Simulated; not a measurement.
# InSe (layers cut from the bulk crystal): band gap by G0W0 on PBE

Wanted: the gap of InSe (layers cut from the bulk crystal) with a many-body correction, and the time that it takes.

Calculated with an electronic-structure code; PBE, then G0W0 on it, plane waves, PAW.

## (1) Set-up

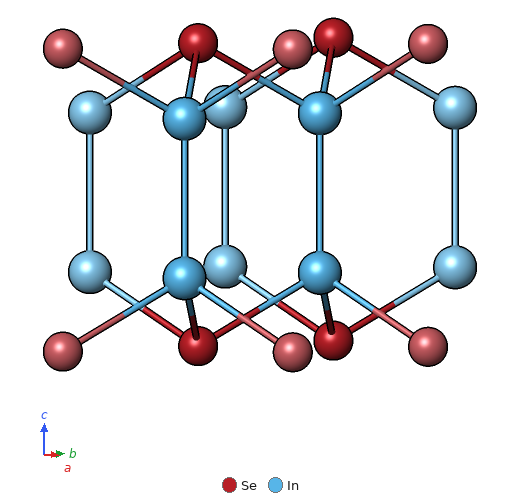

The cell as given, from the side, with the c axis up (selenium red, indium blue). 1×2×1 cells are drawn. Some periodic images of atoms are drawn too.

The cell holds 4 atoms: 2 Se and 2 In. Its edges and angles: a = 4.047 Å, b = 4.047 Å, c = 37.800 Å, α = 90.0°, β = 90.0°, γ = 120.0°. It derives from InSe. Vacuum lies along c.

The start is a generated structure, not a measured one. At the settings of the band run the largest force is still 0.07 eV/Å. The default PAW set here is soft_2. Its files were made with PBE. The Coulomb interaction is cut off across the vacuum.

## (2) Relaxing the structure

The structure is relaxed first.

This step: DFT, PBE-D3(BJ), plane waves, PAW.

input.yaml reads:

```yaml
crystal:
  lattice:
    - [4.0473293151, 0.0, 0.0]
    - [-2.0236646575, 3.5050900044, 0.0]
    - [0.0, 0.0, 37.8]
  atoms:
    - { symbol: Se, position: [0.33333333, 0.66666666, 0.4297975616] }
    - { symbol: In, position: [0.66666667, 0.33333334, 0.46304079] }
    - { symbol: In, position: [0.66666667, 0.33333334, 0.53695921] }
    - { symbol: Se, position: [0.33333333, 0.66666666, 0.5702024384] }
  periodic: [true, true, false]
kpoints:
  mp_grid: { grid: [6, 6, 1] }
hamiltonian:
  xc: pbe
  dispersion: d3bj
scf:
  occupations: { method: fermi_dirac, width: 0.02 }
relax:
  f_tol: 0.01
  max_steps: 100
  cell: {}
```

Run with:

```
dft run input.yaml --threads 3 --pin off --max-ram 92160MiB --backend cuda --events-out ev --progress --plain --runs-dir out --devices 1 --max-vram 13GiB
```

Numbers of over 12 decimals in the logs are rounded to 6 here.

What it wrote:

```text
GPUs: using 1 of 1 available (devices: 1).
Engine: dft, x86_64-unknown-linux-gnu
Pseudopotentials: kind: paw
Pseudopotential: Se, paw, valence charge 16, recommended cutoff 420 eV (normal), Se.paw
Pseudopotential: In, paw, valence charge 13, recommended cutoff 420 eV (normal), In.paw
Functional definition: PBE
  parameter kappa = 0.804
  parameter beta = 0.066725
  exchange = pbe_x(kappa = kappa, mu = beta*pi^2/3)
  correlation = pbe_c(beta = beta)
device memory: the entry about to start is reckoned to put 4.5 GiB on a device that reports 38.7 GiB free (of which the cap on the GPU budget leaves the run 13.0 GiB)
GPU FFT provider: cuFFT
GPU libraries: cuBLAS 13.8.2, cuFFT 12.4.0, cuSOLVER 12.3.4
Crystal: 4 atoms, lattice volume = 536.240 Å³
Basis set: ecut = 420 eV, 10519 PW (Γ), exchange–correlation on 60×60×512 points (8 copies of the dense FFT grid, shifted against one another)
Bands: 35, of which v1, the nominal top of the filled ones, is band 29 counted from 1 (28 counted from 0)
Symmetry: 12 space group operations
Space group: P-6m2 (ITA 187), of the structure as read, at distance tolerance 8.1e-5 Å
k-points: 7 of 36 (time reversal used)
Non-local potential: Se, projectors of the file, l = 0: 2, l = 1: 2, l = 2: 3, l = 3: 1
Non-local potential: In, projectors of the file, l = 0: 2, l = 1: 2, l = 2: 2, l = 3: 2
PAW form: soft (Blöchl's): semilocal exchange-correlation on the pseudo side does not see the compensation charge
PAW one-centre angular grid: Se, 590 points (default); XC on 64 Gauss nodes
PAW one-centre angular grid: In, 590 points (default); XC on 64 Gauss nodes
Initial density: superposition of atomic densities (neutral atoms: chi_scale 0, normalization atom), corrected by the library's trained network
Initial wavefunctions: pseudopotential atomic-orbital guess
GPU buffer pool allocated for 230400 grid points (all kernels)
GPU transforms: local potential and band sums: pruned to the plane-wave sphere, on 27×27×256
Functional: x = pbe(κ = 0.804, μ = 0.219515), c = pbe(β = 0.066725)
SCF iter   1: F=—  HF=-22136.800424 eV  |F-HF|=—  |Δ(HF+E_count)|=         —  Δρ=1.01e-3  dr2=1.20e-2  ethr=1.77e-3  ⟨swp⟩=13.4  Hψ=1481  notcnv=0
preconditioner: auto → Resta (q_TF=auto, 1.883 Å⁻¹)  ε∞=1.5  [insulator: Δε(μ)=1.479 eV  Ē_g=13.842 eV  σ=0.020 eV  W_gap=1.00  n_scr=64 (ndim 8)  ℏωp=9.9 eV  f_vac=0.764  D(μ)=0.00/eV (n_scr^D=0)  ε∞_Penn≈1.5  vacuum switching on, ρ_ref=1.4e-2 e/Å³]
SCF iter   2: F=—  HF=-22136.800059 eV  |F-HF|=—  |Δ(HF+E_count)|=   3.65e-4  Δρ=4.60e-4  dr2=5.74e-3  ethr=2.08e-5  ⟨swp⟩=4.0  Hψ=564  notcnv=0  defer=9
SCF iter   3: F=—  HF=-22136.799235 eV  |F-HF|=—  |Δ(HF+E_count)|=   8.24e-4  Δρ=2.41e-4  dr2=3.87e-4  ethr=9.90e-6  ⟨swp⟩=2.9  Hψ=345  notcnv=0  defer=9
SCF iter   4: F=—  HF=-22136.799481 eV  |F-HF|=—  |Δ(HF+E_count)|=   2.46e-4  Δρ=8.63e-5  dr2=3.83e-5  ethr=6.68e-7  ⟨swp⟩=2.9  Hψ=414  notcnv=0  defer=9
SCF iter   5: F=—  HF=-22136.799635 eV  |F-HF|=—  |Δ(HF+E_count)|=   1.54e-4  Δρ=2.51e-5  dr2=3.05e-6  ethr=6.60e-8  ⟨swp⟩=3.1  Hψ=456  notcnv=0  defer=9
SCF iter   6: F=—  HF=-22136.799642 eV  |F-HF|=—  |Δ(HF+E_count)|=   7.30e-6  Δρ=6.17e-6  dr2=1.90e-7  ethr=5.26e-9  ⟨swp⟩=3.1  Hψ=402  notcnv=0  defer=9
SCF iter   7: F=-22136.799643 eV  HF=-22136.799643 eV  |F-HF|=1.94e-8  |Δ(HF+E_count)|=   4.20e-7  Δρ=1.16e-6  dr2=7.50e-9  ethr=1.72e-10  ⟨swp⟩=6.0  Hψ=1026  notcnv=0
SCF 1 converged in 7 iterations: F = -22136.799643 eV  dr2 = 7.50e-9
  greatest PAW one-centre occupation: 1.000 electrons in one spin orbital (limit 2), on the Se atom at site 0 (counted from 0), in its partial waves of l = 2
relax step   1: F+E_penalty+E_count = -22136.79964252 eV  Δ(F+E_penalty+E_count) = +0.000e0 eV  max|allowed force component| = 1.756e-1 eV/Å  Δτ_max = 0.0000 Å  P = +0.144 N/m  Ω = 536.240 Å³  fix = [c, alpha, beta]  reactions: c +0.000 N/m  (7 SCF iters, dr2 threshold 1.00e-7 eV, accepted)
[...]
relax step   2: F+E_penalty+E_count = -22136.79418212 eV  Δ(F+E_penalty+E_count) = +5.460e-3 eV  max|allowed force component| = 2.750e-1 eV/Å  Δτ_max = 0.0827 Å  P = -0.672 N/m  Ω = 531.447 Å³  energy of the carried Pulay correction = +1.968e-4 eV  fix = [c, alpha, beta]  (6 SCF iters, dr2 threshold 4.00e-7 eV, rejected (line search))
[...]
relax step   3: F+E_penalty+E_count = -22136.80571472 eV  Δ(F+E_penalty+E_count) = -6.072e-3 eV  max|allowed force component| = 1.260e-2 eV/Å  Δτ_max = 0.0344 Å  P = -0.118 N/m  Ω = 532.956 Å³  energy of the carried Pulay correction = +1.345e-4 eV  fix = [c, alpha, beta]  reactions: c -0.000 N/m  (10 SCF iters, accepted)
[...]
relax step   4: F+E_penalty+E_count = -22136.80585161 eV  Δ(F+E_penalty+E_count) = -1.369e-4 eV  max|allowed force component| = 1.365e-2 eV/Å  Δτ_max = 0.0047 Å  P = -0.056 N/m  Ω = 531.983 Å³  energy of the carried Pulay correction = +1.746e-4 eV  fix = [c, alpha, beta]  reactions: c -0.000 N/m  (5 SCF iters, dr2 threshold 1.49e-8 eV, accepted)
[...]
relax step   5: F+E_penalty+E_count = -22136.80594832 eV  Δ(F+E_penalty+E_count) = -9.671e-5 eV  max|allowed force component| = 1.524e-3 eV/Å  Δτ_max = 0.0020 Å  P = +0.000 N/m  Ω = 531.226 Å³  energy of the carried Pulay correction = +2.059e-4 eV  fix = [c, alpha, beta]  reactions: c +0.000 N/m  (5 SCF iters, dr2 threshold 1.16e-8 eV, accepted)
[...]
relax step   6: F+E_penalty+E_count = -22136.80572924 eV  Δ(F+E_penalty+E_count) = +2.191e-4 eV  max|allowed force component| = 1.457e-3 eV/Å  Δτ_max = 0.0000 Å  P = +0.000 N/m  Ω = 531.226 Å³  fix = [c, alpha, beta]  reactions: c +0.000 N/m  stress off target by 8.17e-5 N/m on what of the cell is left free  SCF on the basis re-selected at this cell (its energy is not comparable with the rows above)  (5 SCF iters)
basis re-selected at this cell: Δ(F+E_penalty+E_count) = +2.191e-4 eV, ΔP = -0.000 N/m vs the last step (what re-selecting the basis moved, of the pressure what is left beyond the Pulay correction that the steps carried, after the strain that the cell walked since its last selection, with what the two solves' SCF thresholds leave and, on support functions, any second-order correction that the steps lacked; it is no measure of the basis error at this ecutwfc). The dense FFT grid was sized anew with the basis: this SCF ran on 27×27×256 points, the steps before it on 30×30×256, so part of this shift can come from that change (see relax.cell in the input reference). [rest of the remark cut]
SCF converged after 5 iterations
Free energy (F): -22136.805729 eV
Harris-Foulkes:  -22136.805729 eV  (|F-HF|=1.09e-10)
Internal energy: -22136.805729 eV  (E = F + TS)
E sigma→0 (E₀):  -22136.805729 eV
Fermi energy:    -5.159388 eV
--- Per-component energies (eV) ---
  E_band       = -1634.394517
  E_kinetic    = 721.828797
  E_local      = -156429.045407  (includes V_loc(G=0)·N_el)
  E_nonlocal   = -457.054583
  E_hartree    = 77546.531703
  E_xc         = -638.185242
  E_vxc        = -393.745668  (∫ρ·V_xc dr)
  E_paw        = -12132.837730  (= ΣΔE_a)
  E_vpaw       = -169.439707  (= ΣTr[D̂ρ^β])
  E_aug_tail   = -0.001150  (compensation charges beyond the density's cutoff)
  E_ewald      = 69252.843082
  E_disp       = -0.885200  (pairwise vdW)
  E_smearing   = -0.000000  (= −TS)
  E_closure    = -0.000000  (closes the sum)
  Σ components = -22136.805729   (vs F -22136.805729, Δ=0.00e0)
--- Forces (eV/Å), atoms counted from 1 ---
  atom   1  Se     0.00000000     0.00000000     0.00022924
  atom   2  In    -0.00000000    -0.00000000    -0.00145745
  atom   3  In    -0.00000000    -0.00000000     0.00145745
  atom   4  Se     0.00000000     0.00000000    -0.00022924
  max |Σ_I F_I| component: 1.39e-17 eV/Å
--- 2D stress c σ (N/m, compression-positive) ---
        0.000082      -0.000000       0.000000
       -0.000000       0.000082       0.000000
        0.000000       0.000000       0.000000
  P = ½ c Tr σ = 0.0001 N/m
--- Band table (eV; the first three rows and the last of 7) ---
  k-point 0: bands = [... 25 lower, -6.4381, -6.3644, -6.3644, -6.0583, -4.3650, -3.1481, -0.9145 (-0.9145°), -0.9145 (-0.9145°), ... 2 higher]
  k-point 1: bands = [... 25 lower, -7.3829, -6.7431, -6.6353, -5.9898, -3.4506, -2.4827, -1.5787 (-1.5787°), -0.7129 (-0.7129°), ... 2 higher]
  k-point 2: bands = [... 25 lower, -7.6799, -7.2543, -7.0965, -6.3291, -3.4727, -3.3492, -1.4469, -1.1607, ... 2 higher]
  k-point 6: bands = [... 25 lower, -8.7162, -7.7044, -7.2466, -7.0577, -3.4141, -2.8802, -1.9428, -0.9337, ... 2 higher]
  ° read free of the cell's end (the report's vacuum.weakly_bound_levels)
--- Relaxed structure (5 steps of the walk, 4 accepted, 1 SCFs on fresh bases) ---
  F+E_penalty+E_count = -22136.80572924 eV   max|allowed force component| = 1.457e-3 eV/Å   (the final SCF, on the basis selected at the relaxed cell)
  cell:  # Å, volume = 531.2258 Å³
    - [4.028361, -2.8732172553551005e-11, 0.0]
    - [-2.014180, 3.488663, 0.0]
    - [0.0, 0.0, 37.8]
  atoms:
    - { symbol: Se, position: [0.333333, 0.666667, 0.428793] }
    - { symbol: In, position: [0.666667, 0.333333, 0.463038] }
    - { symbol: In, position: [0.666667, 0.333333, 0.536962] }
    - { symbol: Se, position: [0.333333, 0.666667, 0.571207] }
```

It took 17 s on 1 × NVIDIA H100 80GB HBM3 (shared by 6 runs) with 3 threads of AMD EPYC 7R13 (Zen 3), shared host; peak memory 1.1 GiB; 26 s of CPU time.

Step by step:

```
step  energy less that of the first step (eV)  largest force component (eV/Å)  volume (Å³)
   1                                   0.0000                          0.1756       536.24
   2                                   0.0055                          0.2750       531.45
   3                                  -0.0061                          0.0126       532.96
   4                                  -0.0062                          0.0137       531.98
   5                                  -0.0063                          0.0015       531.23
  6*                                  -0.0061                          0.0015       531.23
```

Relaxation steps marked * repeat the geometry before them on a plane-wave basis chosen anew for their cell, so energy and pressure can jump there. Relaxation step 2 was tried and not accepted.

Forces are held to the 12 operations that the run works with; a distortion that breaks them can't arise in this run.

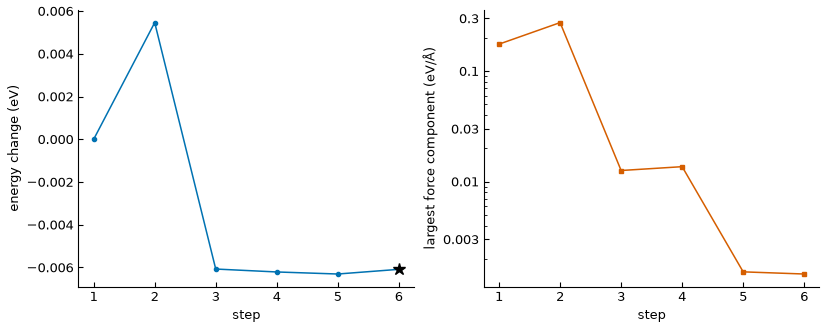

Energy and largest force along the relaxation. Stars mark steps on a basis chosen anew.

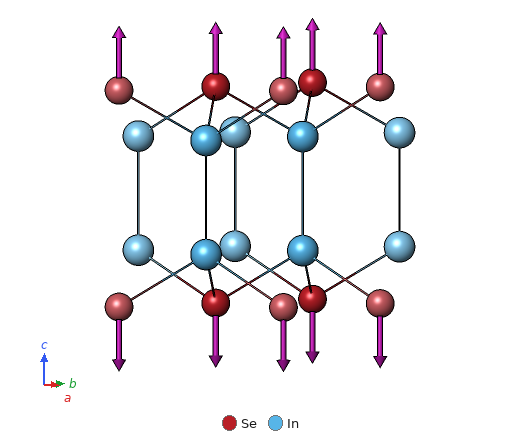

Displacements in the relaxation, exaggerated, measured against the changing cell; the longest in the cell stands for 0.04 Å. 1×2×1 cells are drawn. Some periodic images of atoms are drawn too.

```
cell as run  before  after  change
      a (Å)   4.047  4.028  -0.5 %
      b (Å)   4.047  4.028  -0.5 %
```

The atoms that moved most (Å, along periodic axes as changes of fractional coordinates times the final cell, across vacuum about the mean position):

```
atom     dx     dy      dz  length
 Se1  0.000  0.000  -0.038   0.038
 Se4  0.000  0.000   0.038   0.038
```

Final coordinates:

```xyz
4
Lattice="4.0284 0.0000 0.0000 -2.0142 3.4887 0.0000 0.0000 0.0000 37.8000" Properties=species:S:1:pos:R:3
Se    0.0000    2.3258   16.2084
In    2.0142    1.1629   17.5028
In    2.0142    1.1629   20.2972
Se    0.0000    2.3258   21.5916
```

The program's warnings for this run: band table not solved further.

## (3) Bands along the symmetry lines

Levels along a band path and on the mesh show where this functional puts the band edges.

This step: DFT, PBE, plane waves, PAW.

The cell differs from the one that the last finished run ended in (c 37.800 → 34.000 Å).

input.yaml reads:

```yaml
crystal:
  lattice:
    - [4.0283608186, 0.0, 0.0]
    - [-2.0141804093, 3.4886628045, 0.0]
    - [0.0, 0.0, 34.0]
  atoms:
    - { symbol: Se, position: [0.3333333333, 0.6666666667, 0.4208345916] }
    - { symbol: In, position: [0.6666666667, 0.3333333333, 0.4589064024] }
    - { symbol: In, position: [0.6666666667, 0.3333333333, 0.5410935976] }
    - { symbol: Se, position: [0.3333333333, 0.6666666667, 0.5791654084] }
  periodic: [true, true, false]
kpoints:
  mp_grid: { grid: [6, 6, 1] }
  band_path:
    path:
      - [0, 0, 0]
      - [0.5, 0, 0]
      - [0.3333333333333, 0.3333333333333, 0]
      - [0, 0, 0]
    npoints: 10
hamiltonian:
  xc: pbe
scf:
  occupations: { method: fermi_dirac, width: 0.02 }
  n_extra_bands: 5
output:
  eigenvalues: true
  forces: true
  stress: true
  write_density: true
  write_potential: true
  elf: true
  volumetric_format: npy
```

What it wrote:

```text
[...]
GPUs: using 1 of 1 available (devices: 1).
[...]
GPU FFT provider: cuFFT
GPU libraries: cuBLAS 13.8.2, cuFFT 12.4.0, cuSOLVER 12.3.4
Crystal: 4 atoms, lattice volume = 477.822 Å³
Basis set: ecut = 420 eV, 9353 PW (Γ), exchange–correlation on 54×54×480 points (8 copies of the dense FFT grid, shifted against one another)
Bands: 34, of which v1, the nominal top of the filled ones, is band 29 counted from 1 (28 counted from 0)
Symmetry: 12 space group operations
[...]
k-points: 7 of 36 (time reversal used)
[...]
GPU buffer pool allocated for 174960 grid points (all kernels)
[...]
SCF iter   1: F=—  HF=-22135.921143 eV  |F-HF|=—  |Δ(HF+E_count)|=         —  Δρ=1.05e-3  dr2=1.25e-2  ethr=1.77e-3  ⟨swp⟩=14.6  Hψ=1423  notcnv=0
[...]
SCF iter   7: F=-22135.920536 eV  HF=-22135.920535 eV  |F-HF|=1.86e-8  |Δ(HF+E_count)|=   3.74e-7  Δρ=9.77e-7  dr2=4.64e-9  ethr=1.72e-10  ⟨swp⟩=20.6  Hψ=2310  notcnv=0
SCF 1 converged in 7 iterations: F = -22135.920536 eV  dr2 = 4.64e-9
  Residual-converged pass: ⟨swp⟩=1.1  Hψ=267  notcnv=0  max |occ|·‖R‖ = 6.8e-9 eV (tolerance 1.0e-8 eV)  dr2=4.64e-9  dr2_onsite=2.50e-9  max |Δocc| = 7.2e-27
[...]
NSCF: frozen V_eff on 31 k-points
SCF converged after 7 iterations
Free energy (F): -22135.920536 eV
[...]
Internal energy: -22135.920536 eV  (E = F + TS)
E sigma→0 (E₀):  -22135.920536 eV
Fermi energy:    -5.159350 eV
[...]
--- Forces (eV/Å), atoms counted from 1 ---
  atom   1  Se     0.00000000     0.00000000    -0.07320952
  atom   2  In     0.00000000    -0.00000000    -0.06061753
  atom   3  In     0.00000000    -0.00000000     0.06061753
  atom   4  Se     0.00000000     0.00000000     0.07320952
  max |Σ_I F_I| component: 2.78e-17 eV/Å
--- 2D stress c σ (N/m, compression-positive) ---
        1.101518       0.000000       0.000000
        0.000000       1.101518       0.000000
        0.000000       0.000000       0.000000
  P = ½ c Tr σ = 1.1015 N/m
--- Band table (eV; the first three rows and the last of 7) ---
  k-point 0: bands = [... 25 lower, -6.4381, -6.3644, -6.3644, -6.0582, -4.3650, -3.1481, -0.9145, -0.9145, ... 1 higher]
  k-point 1: bands = [... 25 lower, -7.3829, -6.7431, -6.6353, -5.9897, -3.4506, -2.4826, -1.5786 (-1.5786°), -0.7129, ... 1 higher]
  k-point 2: bands = [... 25 lower, -7.6798, -7.2543, -7.0964, -6.3291, -3.4726, -3.3492, -1.4468, -1.1607, ... 1 higher]
  k-point 6: bands = [... 25 lower, -8.7162, -7.7044, -7.2466, -7.0577, -3.4140, -2.8801, -1.9427, -0.9337, ... 1 higher]
  ° read free of the cell's end (the report's vacuum.weakly_bound_levels)
```

It took 11 s on 1 × NVIDIA H100 80GB HBM3 (shared by 6 runs) with 3 threads; peak memory 1.1 GiB; 14 s of CPU time.

Reading the cycles: dr2 is the Hartree energy of the density residual (eV), the measure of convergence; HF is the Harris–Foulkes estimate of the energy, which meets the free energy F at convergence.

This step gave:

| Item | Value |
| --- | --- |
| filled bands | 29 |
| gap | 1.622 eV |
| valence top at | k = (0.100, 0.100, 0.000) |
| conduction bottom at | Γ |
| least direct gap | 1.693 eV |
| cell height | 34 Å |
| thickness between outer atoms | 5.383 Å |
| ionisation potential (top face) | 5.987 eV |
| electron affinity (top face) | 4.365 eV |

Over mesh and path the gap is 1.622 eV, from k = (0.100, 0.100, 0.000) to k = Γ. The least direct gap found is 1.693 eV, at k = Γ. On the 6×6×1 mesh alone the same run gives 1.625 eV, so that mesh misses an edge of PBE: 1.625 − 1.622 = +0.003 eV.

Electronic bands along the path, in eV, zero at the top of the highest nominally filled band:

```
point  band 26  band 27  band 28  band 29  band 30  band 31  band 32  band 33
    Γ    -0.45    -0.38    -0.38    -0.07     1.62     2.84     5.07     5.07
    M    -1.53    -1.49    -1.31    -0.92     2.32     2.33     4.22     4.54
    K    -2.73    -1.72    -1.26    -1.07     2.57     3.11     4.04     5.05
    Γ    -0.45    -0.38    -0.38    -0.07     1.62     2.84     5.07     5.07
```

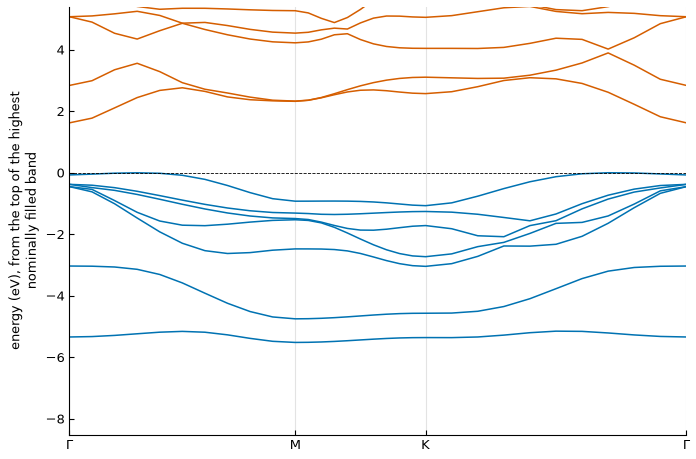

Electronic bands along the path; lines of filled and empty bands in two colours.

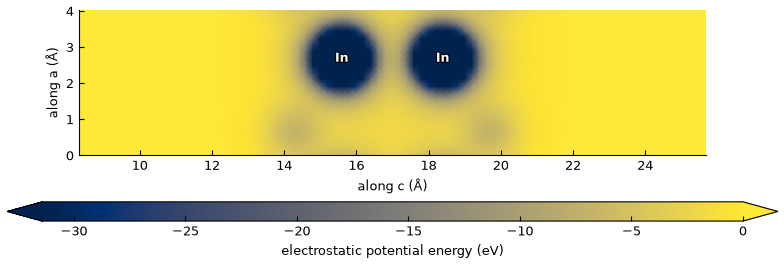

Electrostatic potential energy in the ca plane at fractional y = 0.333, with atoms of In within 0.2 Å of it. With pseudopotentials it is smooth inside the atoms' cores, unlike the true potential. The far vacuum is left out of the map.

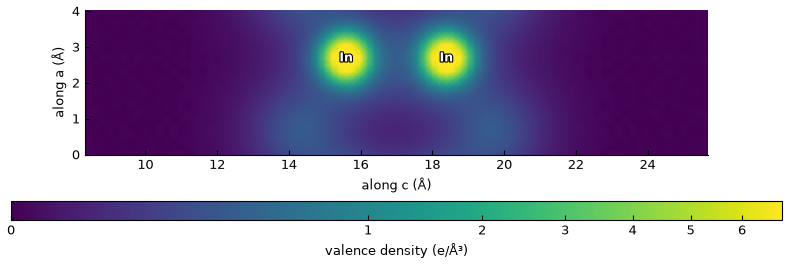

Valence density in the ca plane at fractional y = 0.333, with atoms of In within 0.2 Å of it. It is the smooth field of the valence electrons, not physical close to the nuclei. The colour scale is stretched toward low values. The far vacuum is left out of the map.

(Part 1 of 2 ends here.)

[Paths, hosts, dates, memory and timing lines, banners, echoed tables and standing remarks are left out of the program output.]

[Logs are printed without paths, hosts, clocks, repeated set-up lines and the standing remarks that a program may print on its own settings, such as how far it seeks lower states.]

[Runs of the session that timed out or met a known fault of the program may be left out.]

[Cells called generated may have been cut or substituted from an entry of the Crystallography Open Database or the Materials Project.]

[Hosts, paths, dates, database ids (printed as entryN), source tags and the programs' standing remarks are cut or masked in the printed files.]
